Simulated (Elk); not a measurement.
# Sb: what the settings do to the optical spectrum

How far do the settings move the optical read-outs of Sb?

Method: DFT, LDA, all-electron APW+lo, Dirac cores, scalar-relativistic bands, independent-particle optical response without local fields, in Elk 11.2.3 (patched build).

**1. Starting point**

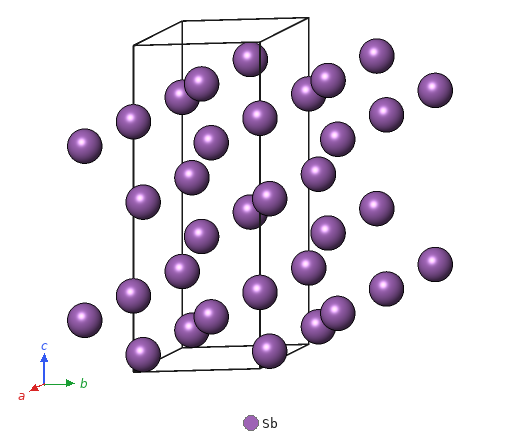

The starting structure, seen slightly off an axis (antimony purple). 2×2×1 cells are drawn. This picture shows the conventional cell, with its axes. Some periodic images of atoms are drawn too.

**2. Ground state**

The self-consistent density comes first; it also tells whether there is a gap, which decides the occupations and the need for a Drude term.

This step: DFT, LDA, all-electron APW+lo, Dirac cores, scalar-relativistic bands, ground state (Elk 11.2.3 (patched build)).

The input, elk.in:

```
tasks
  0
  120

xctype
  3

nempty
  12

lorbcnd
  .true.

rgkmax
  7.0

swidth
  0.0018375

maxscl
  100

epsengy
  1e-05

sppath
  './'

avec
  4.070848017688 2.350305198842 7.101590776344
  -4.070848017688 2.350305198842 7.101590776344
  0.000000000000 -4.700610397684 7.101590776344

atoms
  1
  'Sb.in'
  2
  0.766510000000 0.766510000000 0.766510000000   0.000 0.000 0.000
  0.233490000000 0.233490000000 0.233490000000   0.000 0.000 0.000

ngridk
  9 9 9
```

Started as:

```
$ OMP_NUM_THREADS=4 elk
```

Numbers of over 12 decimals in the logs are rounded to 6 here.

Log:

```text
┌─────────────────────────┐
│ Elk code version 11.2.3 │
└─────────────────────────┘

All units are atomic (Hartree, Bohr, etc.)

┌─────────────────────────────────────────────────┐
│ Ground-state run starting from atomic densities │
└─────────────────────────────────────────────────┘

Lattice vectors :
   4.070848018       2.350305199       7.101590776
  -4.070848018       2.350305199       7.101590776
   0.000000000      -4.700610398       7.101590776

Reciprocal lattice vectors :
  0.7717292908      0.4455581138      0.2949191482
[...]
interstitial                :    4.015175649
 muffin-tins (core leakage)
  species : 1 (Sb)
   atom 1                    :    48.99241218     (  0.7966339429E-03)
   atom 2                    :    48.99241218     (  0.7966339429E-03)
 total in muffin-tins        :    97.98482435
 total calculated charge     :    101.9980630
 total charge                :    102.0000000
 error                       :   0.1937011587E-02

┌──────────────────────────────┐
│ Self-consistent loop stopped │
└──────────────────────────────┘

Warning : core states of species 1 leak from the muffin-tin :   0.7966339429E-03

Wrote STATE.OUT
[key lines of the parts left out:]
total energy                :     -12956.346355330
```

Wall time 12 s (4 threads of Arm Neoverse V2, shared host); peak memory 0.1 GiB; 40 s of CPU time.

Read-outs, printed or worked out from the files:

```
total energy           : -12956 Ha
Fermi energy           : 6.154 eV
DOS at the Fermi level : 0.1739 states/eV/cell
```

There are states at the Fermi level within the smearing, so the occupations stay smeared and the carriers get a Drude term.

**3. Independent particles**

With the density converged, the vertical transitions are summed over the zone.

This step: DFT, LDA, all-electron APW+lo, Dirac cores, scalar-relativistic bands, independent-particle optical response without local fields (Elk 11.2.3 (patched build)).

elk.in, as its differences from that of step 2:

```diff
@@ -1,4 +1,10 @@
 tasks
-  0
-  120
+  121
+
+optcomp
+  1 1
+  3 3
+
+intraband
+  .true.
 
@@ -17,9 +23,7 @@
 swidth
-  0.0018375
+  0.0055124
 
-maxscl
-  100
-
-epsengy
-  1e-05
+wplot
+  400 100 0
+  0.0 0.58799
```

Started as:

```
$ OMP_NUM_THREADS=4 elk
```

Log:

```text
┌─────────────────────────────────┐
│ Elk code version 11.2.3 started │
└─────────────────────────────────┘

┌────────────────────┐
│ Current task : 121 │
└────────────────────┘

Info(findsymcrys): atomic basis shift (lattice) :
  0.5000000000      0.5000000000      0.5000000000
See GEOMETRY.OUT for new atomic positions

Info(dielectric):
 dielectric tensor written to EPSILON_ij.OUT
 optical conductivity written to SIGMA_ij.OUT
 plasma frequency written to PLASMA_ij.OUT
 for components
  i = 1, j = 1
  i = 3, j = 3

┌──────────────────┐
│ Elk code stopped │
└──────────────────┘
```

It took 1.8 s on 4 threads; peak memory 0.04 GiB; 7 s of CPU time.

Numbers from this step:

| Item | Value |
| --- | --- |
| Drude plasma energy, first axis | 2.759 eV |

The Im ε has structure finer than the step of the table below, so its rows give means over 1 eV, whole bins alone (the curve runs from 0.32 to 16.0 eV). Peaks (eV: height): E ∥ x 0.8: 112; E ∥ z 0.8: 46.9, 1.6: 62.8.

Sum at mesh points, not converged in k. The Im ε by photon energy; means over each step:

| photon energy (eV) | E ∥ x | E ∥ z |
| --- | --- | --- |
| 1 | 72.3 | 42.3 |
| 2 | 34.9 | 48.8 |
| 3 | 8.99 | 12.9 |
| 4 | 5.27 | 5.12 |
| 5 | 6.24 | 5.72 |
| 6 | 3.69 | 4.10 |
| 7 | 3.45 | 3.87 |
| 8 | 1.92 | 2.21 |
| 9 | 1.34 | 1.43 |
| 10 | 0.928 | 1.02 |
| 11 | 0.697 | 0.806 |
| 12 | 0.570 | 0.636 |
| 13 | 0.425 | 0.478 |
| 14 | 0.361 | 0.374 |
| 15 | 0.294 | 0.306 |

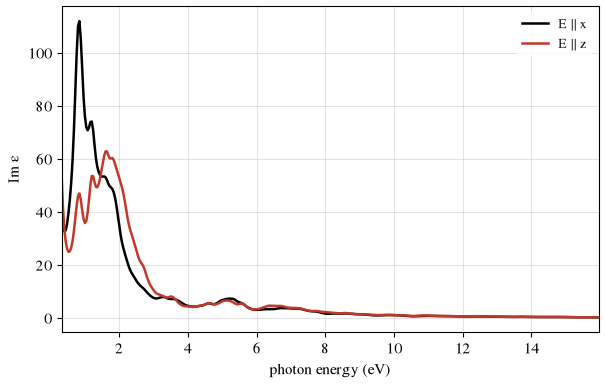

Im ε against photon energy.

**4. Ground state with PBE**

The potential changes, so the ground state is converged anew from the last density.

This step: DFT, PBE, all-electron APW+lo, Dirac cores, scalar-relativistic bands, ground state (Elk 11.2.3 (patched build)).

elk.in, as its differences from that of step 3:

```diff
@@ -1,13 +1,7 @@
 tasks
-  121
-
-optcomp
-  1 1
-  3 3
-
-intraband
-  .true.
+  1
+  120
 
 xctype
-  3
+  20
 
@@ -23,7 +17,9 @@
 swidth
-  0.0055124
+  0.0018375
 
-wplot
-  400 100 0
-  0.0 0.58799
+maxscl
+  100
+
+epsengy
+  1e-05
```

Started as:

```
$ OMP_NUM_THREADS=4 elk
```

Log:

```text
6.7978477611
 electron-nuclear            :     -29040.928724597
 Hartree                     :      3993.6843915902
 Madelung                    :     -15755.634628947
 xc potential                :     -441.45892021415
 exchange                    :     -335.82128433430
 correlation                 :     -5.518891
 electron entropic           :    -0.54180257566708E-04
 total energy                :     -12964.099606834

Density of states at Fermi energy :    4.739845495
 (states/Hartree/unit cell)

[...]
interstitial                :    4.053578609
 muffin-tins (core leakage)
  species : 1 (Sb)
   atom 1                    :    48.97321070     (  0.7835696940E-03)
   atom 2                    :    48.97321070     (  0.7835696940E-03)
 total in muffin-tins        :    97.94642139
 total calculated charge     :    101.9980893
 total charge                :    102.0000000
 error                       :   0.1910674440E-02

┌──────────────────────────────┐
│ Self-consistent loop stopped │
└──────────────────────────────┘

Warning : core states of species 1 leak from the muffin-tin :   0.7835696940E-03

Wrote STATE.OUT
[key lines of the parts left out:]
total energy                :     -12967.269731856
```

It took 16 s on 4 threads; peak memory 0.12 GiB.

Numbers from this step:

```
total energy           : -12967 Ha
Fermi energy           : 6.522 eV
DOS at the Fermi level : 0.2006 states/eV/cell
```

**5. Functional PBE**

Another local or semilocal functional on the same cell shows how much of the result is the choice of functional.

This step: DFT, PBE, all-electron APW+lo, Dirac cores, scalar-relativistic bands, independent-particle optical response without local fields (Elk 11.2.3 (patched build)).

elk.in, as its differences from that of step 4:

```diff
@@ -1,4 +1,10 @@
 tasks
-  1
-  120
+  121
+
+optcomp
+  1 1
+  3 3
+
+intraband
+  .true.
 
@@ -17,9 +23,7 @@
 swidth
-  0.0018375
+  0.0055124
 
-maxscl
-  100
-
-epsengy
-  1e-05
+wplot
+  400 100 0
+  0.0 0.58799
```

Started as:

```
$ OMP_NUM_THREADS=4 elk
```

Log:

```text
┌─────────────────────────────────┐
│ Elk code version 11.2.3 started │
└─────────────────────────────────┘

Info(readinput): the functional depends on the density's gradient
 muffin-tin radial points multiplied by    2.00000
 (not where nrmtscf is given)

┌────────────────────┐
│ Current task : 121 │
└────────────────────┘

Info(findsymcrys): atomic basis shift (lattice) :
  0.5000000000      0.5000000000      0.5000000000
See GEOMETRY.OUT for new atomic positions

Info(dielectric):
 dielectric tensor written to EPSILON_ij.OUT
 optical conductivity written to SIGMA_ij.OUT
 plasma frequency written to PLASMA_ij.OUT
 for components
  i = 1, j = 1
  i = 3, j = 3

┌──────────────────┐
│ Elk code stopped │
└──────────────────┘
```

Run time: 1.9 s. Hardware: 4 threads; peak memory 0.04 GiB; 7.3 s of CPU time.

Read-outs, printed or worked out from the files:

```
Drude plasma energy, first axis : 2.773 eV
```

The Im ε, E ∥ x has structure finer than the step of the table below, so its rows give means over 1 eV, whole bins alone (the curve runs from 0.32 to 16.0 eV). Peaks (eV: height): base run 0.8: 112; functional PBE 0.8: 111.

The runs together, line E ∥ x. Im ε, E ∥ x against photon energy; means over each step:

| photon energy (eV) | base run | functional PBE |
| --- | --- | --- |
| 1 | 72.3 | 70.9 |
| 2 | 34.9 | 35.4 |
| 3 | 8.99 | 9.28 |
| 4 | 5.27 | 5.54 |
| 5 | 6.24 | 6.43 |
| 6 | 3.69 | 3.73 |
| 7 | 3.45 | 3.41 |
| 8 | 1.92 | 1.92 |
| 9 | 1.34 | 1.32 |
| 10 | 0.928 | 0.917 |
| 11 | 0.697 | 0.692 |
| 12 | 0.570 | 0.555 |
| 13 | 0.425 | 0.414 |
| 14 | 0.361 | 0.350 |
| 15 | 0.294 | 0.286 |

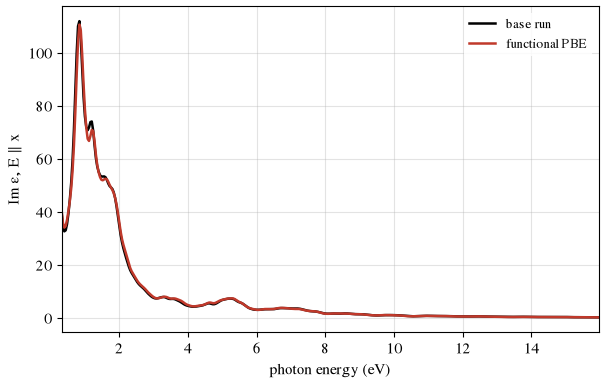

Im ε, E ∥ x against photon energy.

The Drude plasma energy along the first axis goes from 2.76 to 2.77 eV, at 1.3 times the base run's time with the bands' step included (this step alone took 1.9 s, against 1.8 s).

**6. Ground state with TB-mBJ**

This step: DFT, mBJ, all-electron APW+lo, Dirac cores, scalar-relativistic bands, ground state (Elk 11.2.3 (patched build)).

elk.in, as its differences from that of step 5:

```diff
@@ -1,13 +1,10 @@
 tasks
-  121
-
-optcomp
-  1 1
-  3 3
-
-intraband
-  .true.
+  1
+  120
 
 xctype
-  20
+  100 208 12
+
+metagga
+  .true.
 
@@ -23,7 +20,9 @@
 swidth
-  0.0055124
+  0.0018375
 
-wplot
-  400 100 0
-  0.0 0.58799
+maxscl
+  100
+
+epsengy
+  1e-05
```

Started as:

```
$ OMP_NUM_THREADS=4 elk
```

Log:

```text
            :     -15763.793275359
 xc potential                :     -453.86206287175
 exchange                    :      0.000000
 correlation                 :      0.000000
 electron entropic           :    -0.60368542211360E-04
 total energy                :     -12617.802771986

Density of states at Fermi energy :    5.449705858
 (states/Hartree/unit cell)

Estimated indirect band gap :   0.2622500181E-02
 from k-point 59 to k-point 5
Estimated direct band gap   :   0.1830952221E-01
 at k-point 5

Charges :
[...]
muffin-tins (core leakage)
  species : 1 (Sb)
   atom 1                    :    48.97692290     (  0.7432818608E-03)
   atom 2                    :    48.97692290     (  0.7432818608E-03)
 total in muffin-tins        :    97.95384579
 total calculated charge     :    101.9980962
 total charge                :    102.0000000
 error                       :   0.1903842119E-02

Tran-Blaha '09 constant c :    1.167271036

┌──────────────────────────────┐
│ Self-consistent loop stopped │
└──────────────────────────────┘

Warning : core states of species 1 leak from the muffin-tin :   0.7432818608E-03

Wrote STATE.OUT
[key lines of the parts left out:]
total energy                :     -12625.567082139
```

Wall time 73 s (4 threads); peak memory 0.22 GiB; 4.3 min of CPU time.

Read-outs, printed or worked out from the files:

| Quantity | Value |
| --- | --- |
| Fermi energy | 6.651 eV |
| DOS at the Fermi level | 0.1759 states/eV/cell |

**7. Functional TB-mBJ**

TB-mBJ opens gaps towards measured values at semilocal cost, and tends to narrow the bands.

This step: DFT, mBJ, all-electron APW+lo, Dirac cores, scalar-relativistic bands, independent-particle optical response without local fields (Elk 11.2.3 (patched build)).

elk.in, as its differences from that of step 6:

```diff
@@ -1,4 +1,10 @@
 tasks
-  1
-  120
+  121
+
+optcomp
+  1 1
+  3 3
+
+intraband
+  .true.
 
@@ -20,9 +26,7 @@
 swidth
-  0.0018375
+  0.0055124
 
-maxscl
-  100
-
-epsengy
-  1e-05
+wplot
+  400 100 0
+  0.0 0.58799
```

Started as:

```
$ OMP_NUM_THREADS=4 elk
```

Log:

```text
┌─────────────────────────────────┐
│ Elk code version 11.2.3 started │
└─────────────────────────────────┘

Info(readinput): parameters set by metagga option
 lmaxi : 2
 gmaxvr :    16.00000000
 nrmtscf :    3.000000000
 msmgmt : 4
 epspot :    1000000.000
 epsengy :   0.1000000000E-05
 rminall :   0.1000000000E-04

┌────────────────────┐
│ Current task : 121 │
└────────────────────┘

Info(findsymcrys): atomic basis shift (lattice) :
  0.5000000000      0.5000000000      0.5000000000
See GEOMETRY.OUT for new atomic positions

Info(dielectric):
 dielectric tensor written to EPSILON_ij.OUT
 optical conductivity written to SIGMA_ij.OUT
 plasma frequency written to PLASMA_ij.OUT
 for components
  i = 1, j = 1
  i = 3, j = 3

┌──────────────────┐
│ Elk code stopped │
└──────────────────┘
```

Wall time 2.1 s (4 threads); peak memory 0.05 GiB.

Read-outs, printed or worked out from the files:

| Quantity | Value |
| --- | --- |
| Drude plasma energy, first axis | 2.528 eV |

TB-mBJ gaps from this build of Elk lie 0.1 to 0.25 eV off published all-electron values in test cases.

The Im ε, E ∥ x has structure finer than the step of the table below, so its rows give means over 2 eV, whole bins alone (the curve runs from 0.32 to 16.0 eV). Peaks (eV: height): base run 0.8: 112; functional TB-mBJ 1.0: 95.4.

The runs together, line E ∥ x. Table of Im ε, E ∥ x by photon energy; means over each step:

| photon energy (eV) | base run | functional TB-mBJ |
| --- | --- | --- |
| 2 | 36.4 | 37.4 |
| 4 | 5.91 | 6.45 |
| 6 | 4.46 | 4.62 |
| 8 | 2.17 | 2.31 |
| 10 | 0.923 | 0.970 |
| 12 | 0.583 | 0.593 |
| 14 | 0.351 | 0.346 |

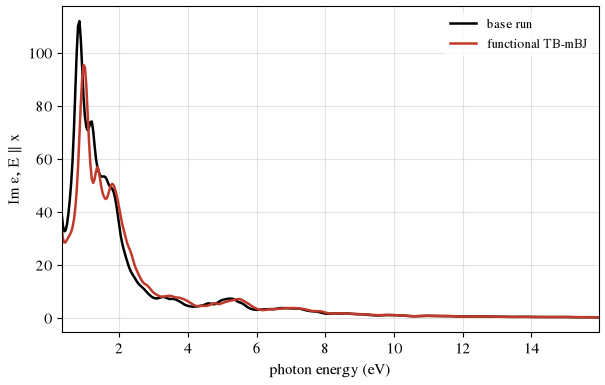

Im ε, E ∥ x against photon energy.

The Drude plasma energy along the first axis goes from 2.76 to 2.53 eV, at 5.6 times the base run's time with the bands' step included (this step alone took 2.1 s, against 1.8 s).

**8. Ground state with TB-mBJ and spin-orbit coupling**

This step: DFT, mBJ, all-electron APW+lo, Dirac cores, scalar-relativistic bands with second-variational spin-orbit coupling, ground state (Elk 11.2.3 (patched build)).

elk.in, as its differences from that of step 7:

```diff
@@ -1,10 +1,4 @@
 tasks
-  121
-
-optcomp
-  1 1
-  3 3
-
-intraband
-  .true.
+  1
+  120
 
@@ -25,8 +19,16 @@
 
+spinorb
+  .true.
+
+cmagz
+  .true.
+
 swidth
-  0.0055124
+  0.0018375
 
-wplot
-  400 100 0
-  0.0 0.58799
+maxscl
+  100
+
+epsengy
+  1e-05
```

Started as:

```
$ OMP_NUM_THREADS=4 elk
```

Log:

```text
0
   atom 2                    :  -0.6275504336E-20
 total in muffin-tins        :  -0.1255100867E-19
 total moment                :  -0.1255347987E-19

Tran-Blaha '09 constant c :    1.167874032

RMS change in Kohn-Sham potential (target) :   0.7878040796     (   1000000.000    )
Absolute change in total energy (target)   :   0.1848000156E-03 (  0.1000000000E-04)

[... 10 loops left out ...]

┌──────────────────┐
│ Loop number : 13 │
└──────────────────┘

Energies :
 Fermi                       :     0.243921
[...]
total charge                :    102.0000000
 error                       :   0.1903491977E-02

Moments :
 interstitial                :  -0.2369107487E-21
 muffin-tins
  species : 1 (Sb)
   atom 1                    :  -0.7897479508E-20
   atom 2                    :  -0.7897479508E-20
 total in muffin-tins        :  -0.1579495902E-19
 total moment                :  -0.1603186976E-19

Tran-Blaha '09 constant c :    1.167853774

┌──────────────────────────────┐
│ Self-consistent loop stopped │
└──────────────────────────────┘

Warning : core states of species 1 leak from the muffin-tin :   0.7433277548E-03

Wrote STATE.OUT
[key lines of the parts left out:]
total energy                :     -12625.570109557
```

Wall time 5.7 min (4 threads); peak memory 0.59 GiB.

Read-outs, printed or worked out from the files:

* Fermi energy: 6.637 eV
* DOS at the Fermi level: 0.2184 states/eV/cell
* total moment: -1.60e-20 μB

**9. Spin-orbit coupling, TB-mBJ**

Does spin-orbit coupling matter here? It needs spinor wave functions, so it costs several times more.

This step: DFT, mBJ, all-electron APW+lo, Dirac cores, scalar-relativistic bands with second-variational spin-orbit coupling, independent-particle optical response without local fields (Elk 11.2.3 (patched build)).

elk.in, as its differences from that of step 8:

```diff
@@ -1,4 +1,10 @@
 tasks
-  1
-  120
+  121
+
+optcomp
+  1 1
+  3 3
+
+intraband
+  .true.
 
@@ -26,9 +32,7 @@
 swidth
-  0.0018375
+  0.0055124
 
-maxscl
-  100
-
-epsengy
-  1e-05
+wplot
+  400 100 0
+  0.0 0.58799
```

Started as:

```
$ OMP_NUM_THREADS=4 elk
```

Log:

```text
┌─────────────────────────────────┐
│ Elk code version 11.2.3 started │
└─────────────────────────────────┘

Info(readinput): parameters set by metagga option
 lmaxi : 2
 gmaxvr :    16.00000000
 nrmtscf :    3.000000000
 msmgmt : 4
 epspot :    1000000.000
 epsengy :   0.1000000000E-05
 rminall :   0.1000000000E-04

┌────────────────────┐
│ Current task : 121 │
└────────────────────┘

Warning(chksvso): spin-orbit splittings by the second variation are low [figures from our tests cut]: local-orbitals by j (lorbdm 7 and 8, zora) mend levels alone

Info(findsymcrys): atomic basis shift (lattice) :
  0.5000000000      0.5000000000      0.5000000000
See GEOMETRY.OUT for new atomic positions

Info(dielectric):
 dielectric tensor written to EPSILON_ij.OUT
 optical conductivity written to SIGMA_ij.OUT
 plasma frequency written to PLASMA_ij.OUT
 for components
  i = 1, j = 1
  i = 3, j = 3

┌──────────────────┐
│ Elk code stopped │
└──────────────────┘
```

It took 6.9 s on 4 threads; peak memory 0.05 GiB; 27 s of CPU time.

Read-outs, printed or worked out from the files:

- Drude plasma energy, first axis: 2.325 eV

TB-mBJ gaps from this build of Elk lie 0.1 to 0.25 eV off published all-electron values in test cases.

The Im ε, E ∥ x has structure finer than the step of the table below, so its rows give means over 2 eV, whole bins alone (the curve runs from 0.32 to 16.0 eV). Peaks (eV: height): functional TB-mBJ 1.0: 95.4; spin-orbit coupling, TB-mBJ 1.0: 90.1.

The runs together, line E ∥ x. Table of Im ε, E ∥ x by photon energy; means over each step:

| photon energy (eV) | functional TB-mBJ | spin-orbit coupling, TB-mBJ |
| --- | --- | --- |
| 2 | 37.4 | 37.4 |
| 4 | 6.45 | 6.59 |
| 6 | 4.62 | 4.64 |
| 8 | 2.31 | 2.30 |
| 10 | 0.970 | 0.985 |
| 12 | 0.593 | 0.598 |
| 14 | 0.346 | 0.350 |

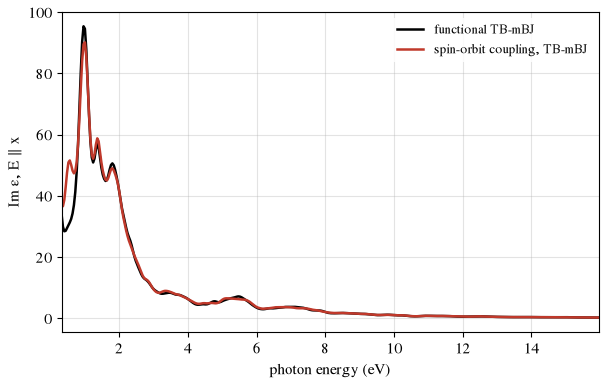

Im ε, E ∥ x, plotted against photon energy.

Against “functional TB-mBJ”: The Drude plasma energy along the first axis goes from 2.53 to 2.32 eV, at 4.6 times that run's time with the bands' step included (this step alone took 6.9 s, against 2.1 s).

**10. Cost and result**

Times include the step that made the bands; memory is that of the last step alone.

Times are for 4 threads of Arm Neoverse V2, shared host. Results by setting:

| no. | run | Drude plasma energy, first axis (eV) | time | memory (GiB) |
| --- | --- | --- | --- | --- |
| 1 | independent particles | 2.759 | 13 s | 0.04 |
| 2 | functional PBE | 2.773 | 18 s | 0.04 |
| 3 | functional TB-mBJ | 2.528 | 75 s | 0.05 |
| 4 | spin-orbit coupling, TB-mBJ | 2.325 | 5.8 min | 0.05 |

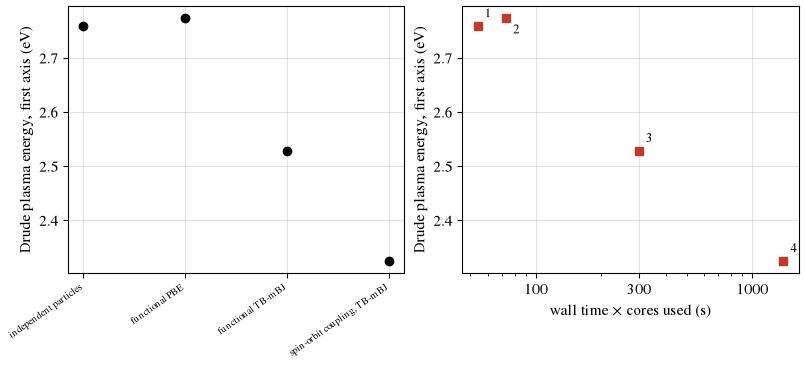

The series as plots; the last panel sets the first result against cost, with the runs numbered as in the table.

**11. Outcome**

```yaml
drude_plasma_energy_first_axis: 2.76 eV
```

The Drude plasma energy along the first axis moves most in “functional TB-mBJ” (-8 %) and “spin-orbit coupling, TB-mBJ, against functional TB-mBJ” (-8 %). It changes by under 1 % in “functional PBE”. Along x the bare Drude plasma energy is 2.8 eV; Re ε first rises through zero at 0.27 eV, far lower, because interband transitions screen the carriers. Im ε is 56 there, so the loss peak at that energy is weak. Across the runs of step 10 the Drude plasma energy, first axis runs from 2.32 eV (spin-orbit coupling, TB-mBJ) to 2.77 eV (functional PBE), while the wall time spans a factor of 26. The carriers' damping of 0.15 eV is typed, not computed; at 0.8 eV the carriers give 2 % of Im ε along the first axis; the rest comes from the sum over bands, which at low energy also holds close bands and the noise of the mesh. Spin-orbit coupling is left out of the base run although heavy atoms are present. In the base run the sum runs over mesh points 0.20 Å⁻¹ apart with no interpolation, so peaks are partly noise of the mesh, and the Drude plasma energy, a sum over the Fermi surface, isn't converged.

[Machine, clock and banner lines and Python warnings are left out of the logs.]

[Logs are printed without paths, hosts, clocks, repeated set-up lines and the standing remarks that a program may print on its own settings, such as how far it seeks lower states.]

[Hosts, paths, dates, database ids (printed as entryN), source tags and the programs' standing remarks are cut or masked in the printed files.]
